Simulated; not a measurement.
**CH4FNZn (charge +1): single-point calculation**

The run: single-point calculation of CH4FNZn, charge +1, multiplicity 6. Method and program: UKS revPBE0-d4/cc-pVTZ.

Some settings of this run were made unusual or wrong on purpose. The geometry comes from this level: PBE0-D4/def2-TZVP. Figures and captions count atoms from 1; the log counts them from 0 in places.

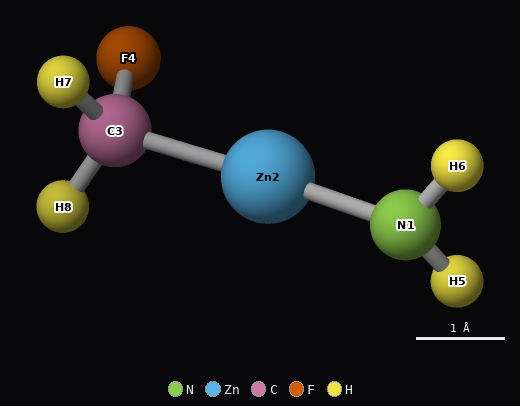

Figure 1. The structure as given in the input (ball-and-stick view, seen at a tilt; atoms are numbered from 1 in the order of the input). Sticks mark near contacts. Bond lengths as drawn: C–F 1.40 Å, C–H 1.09 Å, C–Zn 1.95 Å, H–N 1.01 Å and N–Zn 1.82 Å.

**Input file**
```yaml
crystal:
  periodic: [false, false, false]
  atoms:
    - {symbol: N, position_ang: [-0.743429, 1.970740, -0.441509]}
    - {symbol: Zn, position_ang: [-0.082027, 0.323414, -0.059250]}
    - {symbol: C, position_ang: [0.736326, -1.394233, 0.381862]}
    - {symbol: F, position_ang: [-0.175080, -2.436749, 0.181181]}
    - {symbol: H, position_ang: [-0.950158, 2.211153, -1.399851]}
    - {symbol: H, position_ang: [-1.460601, 2.365268, 0.149211]}
    - {symbol: H, position_ang: [1.060541, -1.437938, 1.426721]}
    - {symbol: H, position_ang: [1.614428, -1.601655, -0.238344]}
basis:
  gaussian: {orbitals: cc-pVTZ}
total_charge: 1
magnetization: {spin_polarized: true, initial_magnetization: 5}
hamiltonian: {xc: {name: revPBE0}, dispersion: d4}
output: {forces: true}
```

Machine: 2 threads of Arm Neoverse V2, 23 GiB of memory available, shared host.

Launch command:
```bash
dft run in.yaml --threads 2 --pin off --events-out ev --progress --plain --max-ram 4352MiB
```

**Log**
```
Functional definition: revPBE0
  name "revPBE0"
  cite "Zhang & Yang, Phys. Rev. Lett. 80, 890 (1998) doi:10.1103/PhysRevLett.80.890"
  cite "Adamo & Barone, J. Chem. Phys. 110, 6158 (1999) doi:10.1063/1.478522"
  cite "Perdew, Burke & Ernzerhof, Phys. Rev. Lett. 77, 3865 (1996) doi:10.1103/PhysRevLett.77.3865"
  parameter a = 0.25
  parameter kappa = 1.245
  parameter beta = 0.06672455060314922
  exchange = (1 - a)*pbe_x(kappa = kappa, mu = beta*pi^2/3) + a*exact_x
  correlation = pbe_c(beta = beta)
1352 factors; their error is unknown
mean field evaluation 1: about -53672.4930 eV, gradient 9.7e1 eV
mean field evaluation 2: about -53375.4774 eV, gradient 2.6e2 eV
mean field evaluation 4: about -53672.4095 eV, gradient 8.2e1 eV
mean field evaluation 8: about -53703.1326 eV, gradient 3.1e0 eV
mean field evaluation 16: about -53703.3754 eV, gradient 7.5e-3 eV
mean field evaluation 32: about -53703.3649 eV, gradient 1.1e0 eV
mean field -53703.37535720 eV, -1973.5626429220 hartree, gradient 1.1e-5 eV, S^2 8.760293; 2 other end points of the search recorded, 0 dependent functions left out
the calculation of the forces begins
reference -53703.37541851 eV, -1973.5626451751 hartree; 30, 25 occupied and 184, 189 virtual orbitals, 1352 factors
Total energy: -53703.59155533 eV, -1973.5705880565 hartree
Atom 0 at    -0.743429     1.970740    -0.441509 Å, force    -1.864084     2.765382    -0.892784 eV/Å
Atom 1 at    -0.082027     0.323414    -0.059250 Å, force     0.559132    -0.425924     0.231356 eV/Å
Atom 2 at     0.736326    -1.394233     0.381862 Å, force     1.975404    -0.568196     0.710692 eV/Å
Atom 3 at    -0.175080    -2.436749     0.181181 Å, force    -2.057495    -3.092673    -0.380085 eV/Å
Atom 4 at    -0.950158     2.211153    -1.399851 Å, force     0.127640     0.695281    -0.752175 eV/Å
Atom 5 at    -1.460601     2.365268     0.149211 Å, force    -0.298958     0.824055     0.545008 eV/Å
Atom 6 at     1.060541    -1.437938     1.426721 Å, force     0.402673     0.012038     1.398436 eV/Å
Atom 7 at     1.614428    -1.601655    -0.238344 Å, force     1.155688    -0.209963    -0.860449 eV/Å
Dipole moment:     0.134945    -0.020522     0.046315 e Å
```

**What the run reported**

| quantity | value |
| --- | --- |
| outcome | converged |
| total energy | −53703.5916 eV |
| mean-field energy | −53703.3754 eV |
| dispersion energy | −0.2161 eV |
| ⟨S²⟩ | 8.760 |
| SCF solution under orbital rotations | stable |
| largest force (length of the vector) | 3.734 eV/Å |
| wall time | 12 s (CPU time 22 s) |
| peak memory | 0.72 GiB |

**Diagnosis**

A setting was made wrong on purpose: spin. The run converged all the same; its numbers are those of the faulty input and shouldn't be used.
